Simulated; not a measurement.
# ZrO2 (Cubic zirconia): band edges, effective masses and transport

How do electrons and holes move in ZrO2 (Cubic zirconia)? Find the band edges, their curvature and the transport coefficients against doping.

Method: DFT PBEsol, scalar-relativistic, plane waves, PAW; PAW set soft_1.

The database entry behind the starting cell differs from later determinations by our own check (about 0.5 % short), so it need not match the best structure at ambient conditions.

## Step 1: The structure

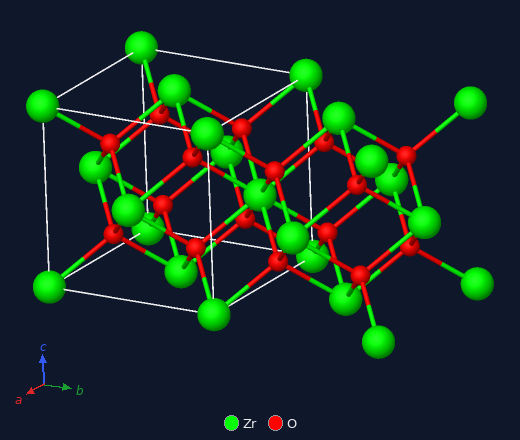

Start, viewed slightly off an axis; zirconium green, oxygen red. 1×2×1 cells are drawn. This picture shows the conventional cell, with its axes. Some periodic images of atoms are drawn too.

## Step 2: A first look on a coarse mesh

A cheap first run: it tells metal from semiconductor and sets the mesh and the occupations of what follows.

File input.yaml:

```yaml
crystal:
  lattice:
    - [0.0, 2.535, 2.535]
    - [2.535, 0.0, 2.535]
    - [2.535, 2.535, 0.0]
  atoms:
    - { symbol: Zr, position: [0.0, 0.0, 0.0] }
    - { symbol: O, position: [0.25, 0.25, 0.25] }
    - { symbol: O, position: [0.75, 0.75, 0.75] }
kpoints:
  mp_grid: { grid: [6, 6, 6] }
hamiltonian:
  xc: pbesol
  pseudopotentials: { kind: paw, paw: { folder: soft_1 }, xc_functional: pbe }
scf:
  occupations: { method: gaussian, width: 0.1 }
output:
  forces: true
  stress: true
  eigenvalues: true
basis:
  ecutwfc: 600.0
```

On the command line:

```console
> dft run input.yaml --threads 8 --pin off --max-ram 16384MiB --backend cpu --events-out ev --progress --plain --runs-dir out
```

Numbers of over 12 decimals in the logs are rounded to 6 here.

The log of the run:

```text
Engine: dft, aarch64-unknown-linux-gnu
Pseudopotentials: kind: paw
Pseudopotential: Zr, paw, valence charge 12, recommended cutoff 420 eV (normal), soft_1/Zr.paw
Pseudopotential: O, paw, valence charge 6, recommended cutoff 420 eV (normal), soft_1/O.paw
Functional definition: PBEsol
  exchange = pbesol_x
  correlation = pbesol_c
Crystal: 3 atoms, lattice volume = 32.581 Å³
Basis set: ecut = 600 eV, 1067 PW (Γ), exchange–correlation on 60×60×60 points (8 copies of the dense FFT grid, shifted against one another)
Bands: 16, of which v1, the nominal top of the filled ones, is band 12 counted from 1 (11 counted from 0)
Symmetry: 48 space group operations
Space group: Fm-3m (ITA 225), of the structure as read, at distance tolerance 3.2e-5 Å
k-points: 16 of 216
Non-local potential: Zr, projectors of the file, l = 0: 3, l = 1: 2, l = 2: 2, l = 3: 1
Non-local potential: O, projectors of the file, l = 0: 2, l = 1: 2, l = 2: 1
PAW form: soft (Blöchl's): semilocal exchange-correlation on the pseudo side does not see the compensation charge
PAW frozen core: Zr, regenerated for the run's functional, and the local potential with it (the file was generated under x = pbe(κ = 0.804, μ = 0.219515), c = pbe(β = 0.066725))
PAW frozen core: O, regenerated for the run's functional, and the local potential with it (the file was generated under x = pbe(κ = 0.804, μ = 0.219515), c = pbe(β = 0.066725))
PAW one-centre angular grid: Zr, 590 points (default); XC on 64 Gauss nodes
PAW one-centre angular grid: O, 110 points (default); XC on 64 Gauss nodes
Initial density: superposition of atomic densities (chi_scale 0.1, normalization cell, long waves kept (reshape's long-wave potential 0.00 eV rms))
Initial wavefunctions: pseudopotential atomic-orbital guess
Functional: x = pbesol(κ = 0.804, μ = 0.123457), c = pbesol(β = 0.046)
SCF iter   1: F=—  HF=-5255.727779 eV  |F-HF|=—  |Δ(HF+E_count)|=         —  Δρ=5.29e-2  dr2=8.26e-1  ethr=3.10e-3  ⟨swp⟩=5.6  Hψ=1237  notcnv=0
preconditioner: auto → none  [insulator: Δε(μ)=3.617 eV  Ē_g=17.427 eV  σ=0.100 eV  W_gap=1.00  n_scr=14 (ndim 8)  ℏωp=30.5 eV  f_vac=0.000  D(μ)=0.00/eV (n_scr^D=0)  ε∞_Penn≈4.1]
SCF iter   2: F=—  HF=-5255.643253 eV  |F-HF|=—  |Δ(HF+E_count)|=   8.45e-2  Δρ=2.42e-2  dr2=1.19e-1  ethr=3.10e-3  ⟨swp⟩=2.1  Hψ=462  notcnv=0
SCF iter   3: F=—  HF=-5255.666250 eV  |F-HF|=—  |Δ(HF+E_count)|=   2.30e-2  Δρ=4.97e-3  dr2=8.01e-3  ethr=4.96e-4  ⟨swp⟩=2.0  Hψ=315  notcnv=0
SCF iter   4: F=—  HF=-5255.666826 eV  |F-HF|=—  |Δ(HF+E_count)|=   5.77e-4  Δρ=5.37e-4  dr2=3.41e-5  ethr=3.34e-5  ⟨swp⟩=2.1  Hψ=359  notcnv=0
SCF iter   5: F=—  HF=-5255.666872 eV  |F-HF|=—  |Δ(HF+E_count)|=   4.52e-5  Δρ=1.30e-4  dr2=1.16e-6  ethr=1.42e-7  ⟨swp⟩=2.5  Hψ=470  notcnv=0
SCF iter   6: F=-5255.666873 eV  HF=-5255.666873 eV  |F-HF|=7.43e-9  |Δ(HF+E_count)|=   9.09e-7  Δρ=7.91e-6  dr2=1.29e-8  ethr=4.17e-10  ⟨swp⟩=6.6  Hψ=1268  notcnv=0
SCF 1 converged in 6 iterations: F = -5255.666873 eV  dr2 = 1.29e-8
  greatest PAW one-centre occupation: 0.996 electrons in one spin orbital (limit 2), on the Zr atom at site 0 (counted from 0), in its partial waves of l = 0
SCF converged after 6 iterations
Free energy (F): -5255.666873 eV
Harris-Foulkes:  -5255.666873 eV  (|F-HF|=7.43e-9)
Internal energy: -5255.666873 eV  (E = F + TS)
E sigma→0 (E₀):  -5255.666873 eV
Fermi energy:    13.819038 eV
--- Per-component energies (eV) ---
  E_band       = -60.035897
  E_kinetic    = 654.953959
  E_local      = -1101.069030  (includes V_loc(G=0)·N_el)
  E_nonlocal   = 178.527436
  E_hartree    = 377.688400
  E_xc         = -297.259929
  E_vxc        = -366.759519  (∫ρ·V_xc dr)
  E_paw        = -3222.993089  (= ΣΔE_a)
  E_vpaw       = -181.066983  (= ΣTr[D̂ρ^β])
  E_aug_tail   = 0.000378  (compensation charges beyond the density's cutoff)
  E_ewald      = -1845.751294
  E_core_change = 0.236297  (= ΣΔE_core)
  E_smearing   = -0.000000  (= −TS)
  E_closure    = 0.000000  (closes the sum)
  Σ components = -5255.666873   (vs F -5255.666873, Δ=0.00e0)
--- Forces (eV/Å), atoms counted from 1 ---
  atom   1  Zr    -0.00000000    -0.00000000     0.00000000
  atom   2  O      0.00000000     0.00000000     0.00000000
  atom   3  O      0.00000000     0.00000000    -0.00000000
  max |Σ_I F_I| component: 2.31e-18 eV/Å
--- Stress (GPa, compression-positive) ---
       -0.867748       0.000000      -0.000000
       -0.000000      -0.867748       0.000000
       -0.000000       0.000000      -0.867748
  P = ⅓ Tr σ = -0.8677 GPa (-8.677 kbar)
--- Band table (eV; the first three rows and the last of 16) ---
  k-point 0: bands = [... 8 lower, 6.8043, 11.6117, 11.6117, 11.6117, 15.4796, 15.4796, 18.6097, 21.6972]
  k-point 1: bands = [... 8 lower, 7.5398, 10.9959, 11.1490, 11.1490, 15.9467, 15.9467, 19.2483, 20.9709]
  k-point 2: bands = [... 8 lower, 8.9344, 10.0420, 10.5953, 10.5953, 16.2778, 16.2778, 18.4928, 20.8301]
  k-point 15: bands = [... 8 lower, 9.3330, 10.1589, 10.7125, 12.0053, 16.3548, 16.8617, 18.2737, 18.9324]
```

Elapsed: 0.9 s, on 8 threads of Arm Neoverse V1, shared host; peak memory 0.32 GiB.

Reading the cycles: dr2 is the Hartree energy of the density residual (eV), the measure of convergence; HF is the Harris–Foulkes estimate of the energy, which meets the free energy F at convergence.

A gap read on the k-mesh alone can miss the band edges.

This step gave:

```
free energy                         : -5255.6669 eV
pressure                            : -0.8677 GPa
energy per atom                     : -1751.8890 eV
volume per atom                     : 10.86 Å³/atom
VBM k                               : 0, -0.5, -0.5
CBM k                               : 0, 0, 0
gap on the ground-state mesh        : 3.322 eV
direct gap on the ground-state mesh : 3.751 eV
```

The cell starts near rest (-0.9 GPa), and the mesh shows a gap of 3.32 eV.

## Step 3: Relaxing the structure

Band edges move by tens of meV for each per cent of volume, so cell and ions are relaxed before anything is read from the bands.

input.yaml, the sections that differ from step 2:

```yaml
scf:
  occupations: { method: gaussian, width: 0.02 }
output:
  forces: true
  stress: true
  eigenvalues: true
  write_density: true
  write_potential: true
  elf: true
  volumetric_format: npy
relax:
  adjacent_minimum: "off"
  f_tol: 0.005
  max_steps: 80
  cell: { stress_tol: 0.05 }
# crystal, kpoints, hamiltonian, basis: as in step 2
```

The log of the run:

```text
[...]
Crystal: 3 atoms, lattice volume = 32.581 Å³
Basis set: ecut = 600 eV, 1067 PW (Γ), exchange–correlation on 60×60×60 points (8 copies of the dense FFT grid, shifted against one another)
Bands: 16, of which v1, the nominal top of the filled ones, is band 12 counted from 1 (11 counted from 0)
Symmetry: 48 space group operations
[...]
k-points: 16 of 216
[...]
SCF iter   1: F=—  HF=-5255.727867 eV  |F-HF|=—  |Δ(HF+E_count)|=         —  Δρ=5.29e-2  dr2=8.26e-1  ethr=3.10e-3  ⟨swp⟩=6.1  Hψ=1281  notcnv=0
[...]
SCF iter   6: F=-5255.666873 eV  HF=-5255.666873 eV  |F-HF|=8.10e-9  |Δ(HF+E_count)|=   8.64e-7  Δρ=8.29e-6  dr2=1.40e-8  ethr=4.17e-10  ⟨swp⟩=9.9  Hψ=1979  notcnv=0
SCF 1 converged in 6 iterations: F = -5255.666873 eV  dr2 = 1.40e-8
[...]
relax step   1: F+E_penalty+E_count = -5255.66687251 eV  Δ(F+E_penalty+E_count) = +0.000e0 eV  max|allowed force component| = 1.494e-18 eV/Å  Δτ_max = 0.0000 Å  P = -0.868 GPa  Ω = 32.581 Å³  (6 SCF iters, dr2 threshold 1.00e-7 eV, accepted)
Crystal: 3 atoms, lattice volume = 32.453 Å³
[...]
iter 1 solved again at ethr=5.71e-7 eV; its pass at ethr=3.10e-3 eV (dr2=1.37e-4 eV) is discarded
[...]
SCF iter   4: F=-5255.667182 eV  HF=-5255.667182 eV  |F-HF|=4.89e-8  |Δ(HF+E_count)|=   9.10e-8  Δρ=2.71e-5  dr2=2.15e-7  ethr=1.25e-9  ⟨swp⟩=6.7  Hψ=1694  notcnv=0
SCF 2 converged in 4 iterations: F = -5255.667182 eV  dr2 = 2.15e-7
relax step   2: F+E_penalty+E_count = -5255.66718181 eV  Δ(F+E_penalty+E_count) = -3.093e-4 eV  max|allowed force component| = 1.041e-17 eV/Å  Δτ_max = 0.0000 Å  P = +0.127 GPa  Ω = 32.453 Å³  energy of the carried Pulay correction = +1.202e-5 eV  (4 SCF iters, dr2 threshold 3.00e-7 eV, accepted)
Crystal: 3 atoms, lattice volume = 32.469 Å³
[...]
SCF iter   3: F=-5255.667187 eV  HF=-5255.667187 eV  |F-HF|=1.15e-8  |Δ(HF+E_count)|=   9.79e-8  Δρ=9.43e-6  dr2=1.64e-8  ethr=1.67e-10  ⟨swp⟩=6.6  Hψ=1610  notcnv=0
SCF 3 converged in 3 iterations: F = -5255.667187 eV  dr2 = 1.64e-8
relax step   3: F+E_penalty+E_count = -5255.66718673 eV  Δ(F+E_penalty+E_count) = -4.920e-6 eV  max|allowed force component| = 1.735e-18 eV/Å  Δτ_max = 0.0000 Å  P = +0.000 GPa  Ω = 32.469 Å³  energy of the carried Pulay correction = +1.049e-5 eV  (3 SCF iters, dr2 threshold 4.02e-8 eV, accepted)
[...]
SCF iter   5: F=-5255.667174 eV  HF=-5255.667174 eV  |F-HF|=9.09e-13  |Δ(HF+E_count)|=  7.82e-11  Δρ=6.47e-8  dr2=6.81e-13  ethr=1.00e-12  ⟨swp⟩=5.9  Hψ=1111  notcnv=0
SCF 4 converged in 5 iterations: F = -5255.667174 eV  dr2 = 6.81e-13
relax step   4: F+E_penalty+E_count = -5255.66717433 eV  Δ(F+E_penalty+E_count) = +1.240e-5 eV  max|allowed force component| = 2.506e-18 eV/Å  Δτ_max = 0.0000 Å  P = -0.001 GPa  Ω = 32.469 Å³  stress off target by 6.43e-4 GPa  SCF on the basis re-selected at this cell (its energy is not comparable with the rows above)  (5 SCF iters)
basis re-selected at this cell: Δ(F+E_penalty+E_count) = +1.240e-5 eV, ΔP = -0.001 GPa vs the last step (what re-selecting the basis moved, of the pressure what is left beyond the Pulay correction that the steps carried, after the strain that the cell walked since its last selection, with what the two solves' SCF thresholds leave and, on support functions, any second-order correction that the steps lacked; it is no m [...]
SCF converged after 5 iterations
Free energy (F): -5255.667174 eV
[...]
Internal energy: -5255.667174 eV  (E = F + TS)
E sigma→0 (E₀):  -5255.667174 eV
Fermi energy:    13.879422 eV
[...]
--- Stress (GPa, compression-positive) ---
       -0.000643      -0.000000      -0.000000
        0.000000      -0.000643       0.000000
       -0.000000      -0.000000      -0.000643
  P = ⅓ Tr σ = -0.0006 GPa (-0.006 kbar)
--- Band table (eV; the first three rows and the last of 16) ---
  k-point 0: bands = [... 8 lower, 6.8404, 11.6669, 11.6669, 11.6669, 15.5451, 15.5451, 18.6915, 21.7957]
  k-point 1: bands = [... 8 lower, 7.5805, 11.0508, 11.2022, 11.2022, 16.0155, 16.0155, 19.3289, 21.0644]
  k-point 2: bands = [... 8 lower, 8.9822, 10.0960, 10.6478, 10.6478, 16.3487, 16.3487, 18.5738, 20.9229]
  k-point 15: bands = [... 8 lower, 9.3837, 10.2098, 10.7643, 12.0610, 16.4254, 16.9359, 18.3607, 19.0187]
--- Relaxed structure (3 steps of the walk, 3 accepted, 1 SCFs on fresh bases) ---
  F+E_penalty+E_count = -5255.66717433 eV   max|allowed force component| = 2.506e-18 eV/Å   (the final SCF, on the basis selected at the relaxed cell)
  cell:  # Å, volume = 32.4692 Å³
    - [0, 2.532099, 2.532099]
    - [2.532099, 0, 2.532099]
    - [2.532099, 2.532099, 0]
  atoms:
    - { symbol: Zr, position: [0, 0, 0] }
    - { symbol: O, position: [0.250000, 0.250000, 0.250000] }
    - { symbol: O, position: [0.750000, 0.750000, 0.750000] }
```

The job ended after 1.1 s (8 threads; peak memory 0.35 GiB).

Step by step:

```tsv
step	energy less that of the first step (eV)	largest force component (eV/Å)	pressure (GPa)	volume (Å³)
1	0.0000	0.0000	-0.87	32.58
2	-0.0003	0.0000	0.13	32.45
3	-0.0003	0.0000	0.00	32.47
4*	-0.0003	0.0000	0.00	32.47
```

Relaxation steps marked * repeat the geometry before them on a plane-wave basis chosen anew for their cell, so energy and pressure can jump there.

Forces are held to the 48 operations that the run works with; a distortion that breaks them can't arise in this run.

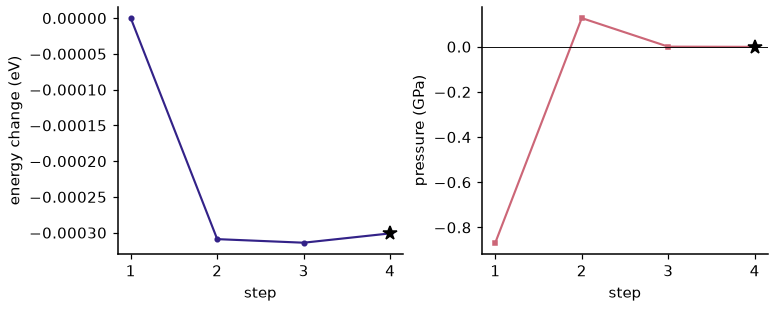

Energy and pressure along the relaxation. Stars mark steps on a basis chosen anew.

```tsv
conventional cell, symmetrised	before	after	change
a (Å)	5.070	5.064	-0.1 %
b (Å)	5.070	5.064	-0.1 %
c (Å)	5.070	5.064	-0.1 %
volume (Å³/atom)	10.86	10.82	-0.3 %
```

The relaxed structure:

```
Zr O
1.0
     0.00000    2.53210    2.53210
     2.53210    0.00000    2.53210
     2.53210    2.53210    0.00000
Zr O
1 2
Direct
  0.00000 0.00000 0.00000
  0.25000 0.25000 0.25000
  0.75000 0.75000 0.75000
```

This step gave:

| Property | Result |
| --- | --- |
| free energy | -5255.6672 eV |
| pressure | -6.43e-4 GPa |
| energy per atom | -1751.8891 eV |
| volume per atom | 10.82 Å³/atom |
| gap on the ground-state mesh | 3.331 eV |
| direct gap on the ground-state mesh | 3.763 eV |

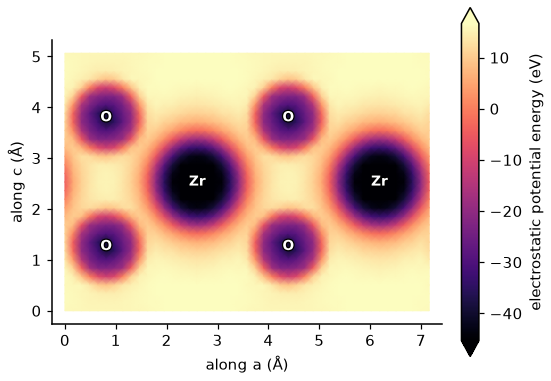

Electrostatic potential energy in the ac plane of a cell with a along [110], b along [-110] and c along [001] of the cube at fractional y = 0.000, with atoms of Zr and O within 0.2 Å of it. With pseudopotentials it is smooth inside the atoms' cores, unlike the true potential. The map starts off the cell's origin, so that atoms lie inside it.

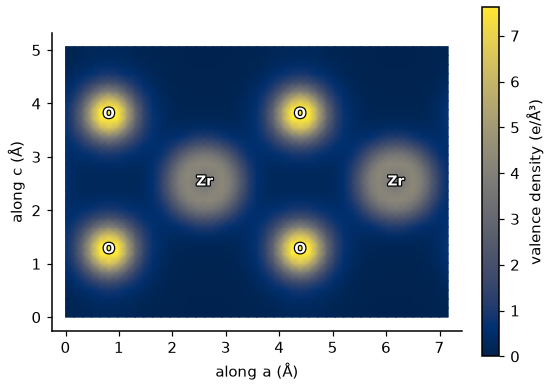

Valence density in the ac plane of a cell with a along [110], b along [-110] and c along [001] of the cube at fractional y = 0.000, with atoms of Zr and O within 0.2 Å of it. It is the smooth field of the valence electrons, not physical close to the nuclei. The map starts off the cell's origin, so that atoms lie inside it.

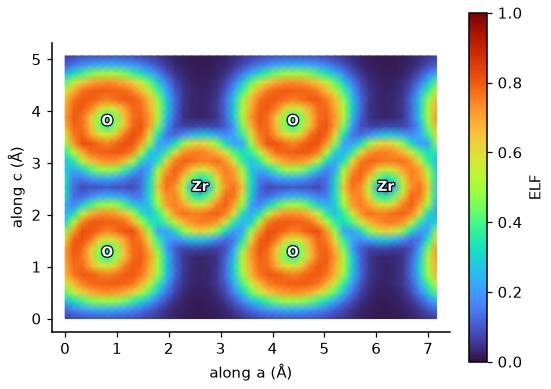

ELF in the ac plane of a cell with a along [110], b along [-110] and c along [001] of the cube at fractional y = 0.000, with atoms of Zr and O within 0.2 Å of it. It is the smooth field of the valence electrons, not physical close to the nuclei. The map starts off the cell's origin, so that atoms lie inside it.

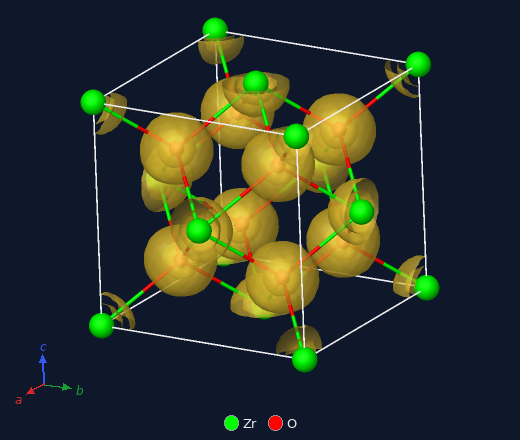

Surface of ELF = 0.74.

(Continued in part 2 of 3.)

[Launcher and loader lines and one remark on files are left out of these logs.]

[Logs are printed without paths, hosts, clocks, repeated set-up lines and the standing remarks that a program may print on its own settings, such as how far it seeks lower states.]

[Hosts, paths, dates, database ids (printed as entryN), source tags and the programs' standing remarks are cut or masked in the printed files.]
